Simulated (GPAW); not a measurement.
## KF (Carobbiite): convergence and level of theory in optics

How far do the settings move the optical read-outs of KF (Carobbiite)?

Calculated with GPAW 26.7.0; DFT, PBE, plane-wave PAW (GPAW data sets), scalar-relativistic, RPA, optical limit.

**1. The starting structure**

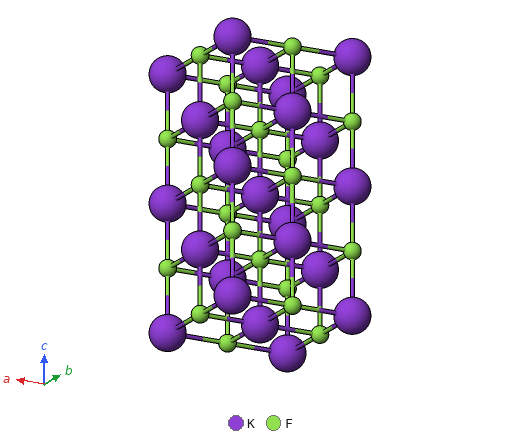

The cell as given, from a free direction (potassium purple, fluorine green). 1×1×2 cells are drawn. This picture shows the conventional cell, with its axes. Some periodic images of atoms are drawn too.

**2. Ground state**

The self-consistent density comes first; it also tells whether there is a gap, which decides the occupations and the need for a Drude term.

This step: DFT, PBE, plane-wave PAW (GPAW data sets), scalar-relativistic, ground state (GPAW 26.7.0).

File gs.py:

```python
from ase import Atoms
from ase.dft.bandgap import bandgap
from gpaw import GPAW, PW, FermiDirac

atoms = Atoms(['K', 'F'],
              cell=[[0.000000000000, 2.671850000000, 2.671850000000],
                    [2.671850000000, 0.000000000000, 2.671850000000],
                    [2.671850000000, 2.671850000000, 0.000000000000]],
              scaled_positions=[[0.000000000000, 0.000000000000, 0.000000000000],
                                [0.500000000000, 0.500000000000, 0.500000000000]],
              pbc=[True, True, True])
atoms.calc = GPAW(mode=PW(500), xc='PBE', kpts={'size': (7, 7, 7), 'gamma': True},
                  occupations=FermiDirac(0.05), maxiter=150, txt='gs.txt')
print('energy (eV)', atoms.get_potential_energy())
print('Fermi level (eV)', atoms.calc.get_fermi_level())
print('valence electrons', atoms.calc.get_number_of_electrons())
print('gap (eV)', bandgap(atoms.calc, output=None)[0])
print('direct gap (eV)', bandgap(atoms.calc, direct=True, output=None)[0])
atoms.calc.write('gs.gpw')
```

Launch:

```
> OMP_NUM_THREADS=1 python gs.py
```

Numbers of over 12 decimals in the logs are rounded to 6 here.

Output:

```text
__  _  _
 | _ |_)|_||  |
 |__||  | ||/\| - 26.7.0

Versions:
  Python: 3.12.14
  ASE:    3.29.0
  Numpy:  2.5.5
  Scipy:  1.18.1
  Libxc:  7.0.0

Input parameters:
  mode=PW(ecut=500.0),
  kpts=MonkhorstPack(size=(7, 7, 7), gamma=True),
  maxiter=150,
  occupations=Occupations(name='fermi-dirac', width=0.05, fixmagmom=False),
  xc=XC(name='PBE')

Diagonalizing LCAO Hamiltonian
Converting LCAO to pw mode

[...]
|          1 |       -19.028 |     2.000 |
|          2 |        -9.732 |     2.000 |
[...]
|          7 |        -0.349 |     2.000 |
|          8 |         5.827 |     0.000 |

Gap: 6.176 eV
Transition (v -> c):
  (s=0, k=0, n=7, [0.00, 0.00, 0.00]) -> (s=0, k=0, n=8, [0.00, 0.00, 0.00])
No difference between direct/indirect transitions

--- standard output ---
energy (eV) -8.312970
Fermi level (eV) 1.445678
valence electrons 16.0
gap (eV) 6.175882
direct gap (eV) 6.175882
[key lines of the parts left out:]
Converged in 9 steps
Free energy:      -8.312970
dipole moment: (-19.464369, -19.464369, -19.464369)  # |e|*Ang
```

It took 3.7 s on 1 thread of Arm Neoverse V2, shared host; peak memory 0.13 GiB.

Read-outs, printed or worked out from the files:

* energy: -8.313 eV
* Fermi energy: 1.446 eV
* gap on the k-mesh: 6.176 eV
* direct gap on the mesh: 6.176 eV
* electrons: 16

There is a gap, 6.18 eV on this mesh (points off the mesh can give less), so no carriers' term is needed.

**3. Bands for the response**

At the fixed density, many empty bands are solved on the mesh of the response, since the spectrum sums over them.

This step: DFT, PBE, plane-wave PAW (GPAW data sets), scalar-relativistic, bands at fixed density (GPAW 26.7.0).

File nscf.py:

```python
from ase.dft.bandgap import bandgap
from gpaw import GPAW, FermiDirac

calc = GPAW('gs.gpw').fixed_density(kpts={'size': (11, 11, 11), 'gamma': True}, nbands=35, convergence={'bands': 29},
                                    occupations=FermiDirac(0.001), txt='nscf.txt')
print('gap (eV)', bandgap(calc, output=None)[0])
print('direct gap (eV)', bandgap(calc, direct=True, output=None)[0])
print('top band over the Fermi level (eV)', min(calc.get_eigenvalues(kpt=k)[28] for k in range(len(calc.get_ibz_k_points()))) - calc.get_fermi_level())
calc.write('full.gpw', mode='all')
```

Launch:

```
> OMP_NUM_THREADS=1 python nscf.py
```

Output:

```text
Diagonalizing LCAO Hamiltonian
Converting LCAO to pw mode
convergence criteria:
- Maximum integral of absolute [eigenst]ate change: 4e-08 eV^2 / valence electron
maximum number of iterations: 150

SCF iterations
|iter     |      energy | eigst |  dens |
|iter:   1||             | +3.45 |       |
|iter:   2||             | +1.95 |       |
|iter:   3||             | -0.09 |       |
[...]
|iter:   7||             | -5.62 |       |
|iter:   8||             | -6.61 |       |
|iter:   9||             | -7.43c|       |
SCF steps: 9
  __  _  _
 | _ |_)|_||  |
 |__||  | ||/\| - 26.7.0

Versions:
  Python: 3.12.14
  ASE:    3.29.0
  Numpy:  2.5.5
  Scipy:  1.18.1
  Libxc:  7.0.0

Input parameters:
  mode=PW(ecut=500.0),
  convergence={'bands': 29},
  gpts=array([20, 20, 20]),
  kpts=MonkhorstPack(size=(11, 11, 11), gamma=True),
  maxiter=150,
  nbands=35,
  occupations=Occupations(name='fermi-dirac', width=0.001, fixmagmom=False),
  parallel={},
  xc=XC(name='PBE')

--- standard output ---
gap (eV) 6.175882
direct gap (eV) 6.175882
top band over the Fermi level (eV) 31.869359
```

Elapsed: 24 s, on 1 thread; peak memory 0.17 GiB.

**4. Dielectric function, RPA**

Transitions between filled and empty bands, summed over the zone, give the optical response, so mesh, band count and broadening shape it.

The induced potential is part of this response.

This step: DFT, PBE, plane-wave PAW (GPAW data sets), scalar-relativistic, RPA, optical limit (GPAW 26.7.0).

File df.py:

```python
from gpaw.response.df import DielectricFunction

df = DielectricFunction('full.gpw', frequencies={'type': 'nonlinear', 'domega0': 0.03, 'omega2': 8},
                        ecut=60,
                        eta=0.1,
                        nbands=29,
                        txt='df.txt')
for direction in ['x']:
    df.get_dielectric_function(xc='RPA', direction=direction, filename=f'df_{direction}.csv')
```

Launch:

```
> OMP_NUM_THREADS=1 python df.py
```

Output:

```text
Using integrator: PointIntegrator
NonLinearFrequencyDescriptor(from 0.000 to 64.819 eV, 497 points)
Nonperiodic BCs:  [False False False]
Using integrator: PointIntegrator
NonLinearFrequencyDescriptor(from 0.000 to 64.819 eV, 497 points)
Nonperiodic BCs:  [False False False]

Calculating chi0 body with:
    Ground state adapter containing:
    Number of spins: 1
    Number of kpoints: 1331
    Number of irreducible kpoints: 56
    Number of completely occupied states: 8
    Number of partially occupied states: 8

    Linear response parametrization:
    q_c: [0.0, 0.0, 0.0]
[...]
Calculating chi0 optical extensions with:
    Ground state adapter containing:
    Number of spins: 1
    Number of kpoints: 1331
    Number of irreducible kpoints: 56
    Number of completely occupied states: 8
    Number of partially occupied states: 8

    Linear response parametrization:
    Number of frequency points: 497
    Planewave cutoff: 60.0
    Number of bands: 29
    Number of planewaves: 51
    Broadening (eta): 0.1
Integrating chi0 head and wings.

Symmetries of q_c:
    Direct symmetries (Uq -> q): 48
    Indirect symmetries (TUq -> q): 0
In total 48 allowed symmetries.

56 groups of equivalent kpoints. 95.792637% reduction.

Integral kind: spectral function wings
```

It took 5.5 s on 1 thread; peak memory 0.26 GiB.

Read-outs, printed or worked out from the files:

* electronic dielectric constant ε∞, mean over x, y and z (by symmetry where fewer were run): 1.889
* main peak of Im epsilon, first axis: 10.47 eV

The Im ε, E ∥ x has structure finer than the step of the table below, so its rows give means over 1 eV, whole bins alone (the curve runs from 0 to 21.9 eV). Peaks (eV: height): 7.9: 0.666, 10.4: 1.75, 11.8: 1.34, 13.4: 1.22, 15.1: 0.821, 15.8: 0.858, 18.9: 1.30.

Values under the direct gap are tails of Lorentzian lines. Im ε, E ∥ x against photon energy; means over each step:

```
photon energy (eV)  Im ε, E ∥ x
                 1      0.00112
                 2      0.00240
                 3      0.00409
                 4      0.00677
                 5       0.0126
                 6       0.0884
                 7        0.352
                 8        0.564
                 9        0.957
                10         1.39
                11        0.870
                12         1.05
                13        0.933
                14        0.653
                15        0.532
                16        0.681
                17        0.448
                18        0.636
                19         1.09
                20        0.655
                21        0.411
```

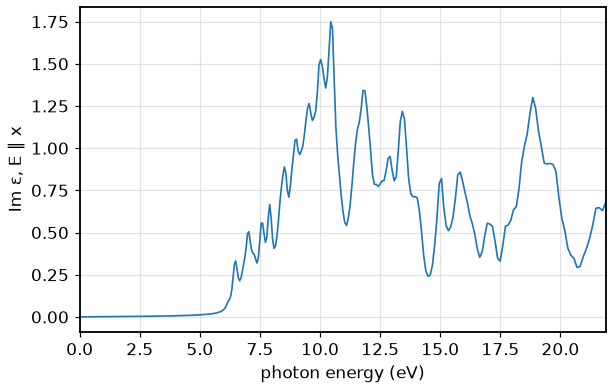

Im ε, E ∥ x, plotted against photon energy.

**5. ALDA kernel**

ALDA on top of RPA lets exchange and correlation respond too.

This step: DFT, PBE, plane-wave PAW (GPAW data sets), scalar-relativistic, linear-response TDDFT with the ALDA kernel, optical limit (GPAW 26.7.0).

df.py: that of step 4 with these lines changed.

```diff
@@ -8,2 +8,2 @@
 for direction in ['x']:
-    df.get_dielectric_function(xc='RPA', direction=direction, filename=f'df_{direction}.csv')
+    df.get_dielectric_function(xc='ALDA', direction=direction, filename=f'df_{direction}.csv')
```

Launch:

```
> OMP_NUM_THREADS=1 python df.py
```

Output:

```text
Using integrator: PointIntegrator
NonLinearFrequencyDescriptor(from 0.000 to 64.819 eV, 497 points)
Nonperiodic BCs:  [False False False]
Using integrator: PointIntegrator
NonLinearFrequencyDescriptor(from 0.000 to 64.819 eV, 497 points)
Nonperiodic BCs:  [False False False]

Calculating chi0 body with:
    Ground state adapter containing:
    Number of spins: 1
    Number of kpoints: 1331
    Number of irreducible kpoints: 56
    Number of completely occupied states: 8
    Number of partially occupied states: 8

    Linear response parametrization:
    q_c: [0.0, 0.0, 0.0]
[...]
Calculating chi0 optical extensions with:
    Ground state adapter containing:
    Number of spins: 1
    Number of kpoints: 1331
    Number of irreducible kpoints: 56
    Number of completely occupied states: 8
    Number of partially occupied states: 8

    Linear response parametrization:
    Number of frequency points: 497
    Planewave cutoff: 60.0
    Number of bands: 29
    Number of planewaves: 51
    Broadening (eta): 0.1
Integrating chi0 head and wings.

Symmetries of q_c:
    Direct symmetries (Uq -> q): 48
    Indirect symmetries (TUq -> q): 0
In total 48 allowed symmetries.

56 groups of equivalent kpoints. 95.792637% reduction.

Integral kind: spectral function wings
```

The job ended after 6.5 s (1 thread; peak memory 0.48 GiB).

Numbers from this step:

| Quantity | Value |
| --- | --- |
| electronic dielectric constant ε∞, mean over x, y and z (by symmetry where fewer were run) | 1.979 |
| main peak of Im epsilon, first axis | 9.981 eV |
| centre of weight of the strongest loss peak in the window | 13.72 eV |

The Im ε has structure finer than the step of the table below, so its rows give means over 2 eV, whole bins alone (the curve runs from 0 to 21.9 eV). Peaks (eV: height): base run 7.9: 0.666, 10.4: 1.75, 11.8: 1.34, 13.4: 1.22, 15.1: 0.821, 15.8: 0.858, 18.9: 1.30; ALDA kernel 8.5: 1.10, 10.0: 1.72, 10.4: 1.70, 11.8: 1.25, 13.3: 1.34, 15.8: 0.885, 18.9: 1.56.

The runs together. Im ε against photon energy; means over each step:

```
photon energy (eV)  base run  ALDA kernel
                 2   0.00245      0.00281
                 4   0.00710      0.00824
                 6     0.125        0.153
                 8     0.596        0.739
                10      1.21         1.30
                12     0.920        0.933
                14     0.689        0.740
                16     0.603        0.631
                18     0.727        0.854
                20     0.660        0.743
```

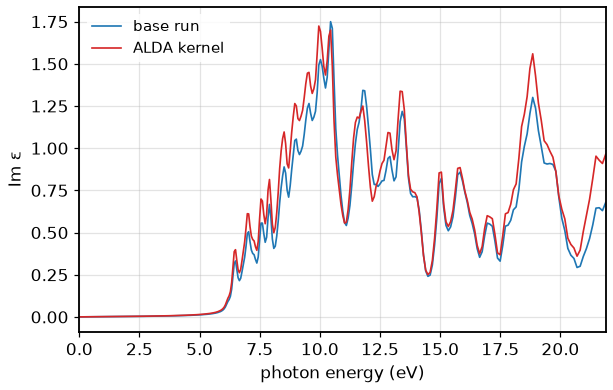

Im ε against photon energy.

ε∞ goes from 1.89 to 1.98 and the main peak goes from 10.5 to 9.98 eV, at about the same cost with the bands' step included (this step alone took 6.5 s, against 5.5 s).

**6. Results**

```
electronic dielectric constant ε∞, mean over x, y and z (by symmetry where fewer were run) (RPA) : 1.89
main peak of Im epsilon, first axis                                                              : 10.5 eV
```

In words: ε∞ moves in “ALDA kernel” (+5 %). On the mesh the gap is 6.18 eV and the least direct gap 6.18 eV. In the base spectrum excitons and phonon-assisted transitions are missing; PBE gaps are as a rule too small, which pulls the onset down and ε∞ up. The sum runs over mesh points, so small or evenly spaced maxima can still be ripples of the mesh. In this version of GPAW the matrix elements of the optical limit are incomplete, which can lower ε − 1 by up to a tenth where first-row anions or d states rule, and shift it by more in d metals.

[Machine, clock and banner lines and Python warnings are left out of the logs.]

[Logs are printed without paths, hosts, clocks, repeated set-up lines and the standing remarks that a program may print on its own settings, such as how far it seeks lower states.]

[Hosts, paths, dates, database ids (printed as entryN), source tags and the programs' standing remarks are cut or masked in the printed files.]
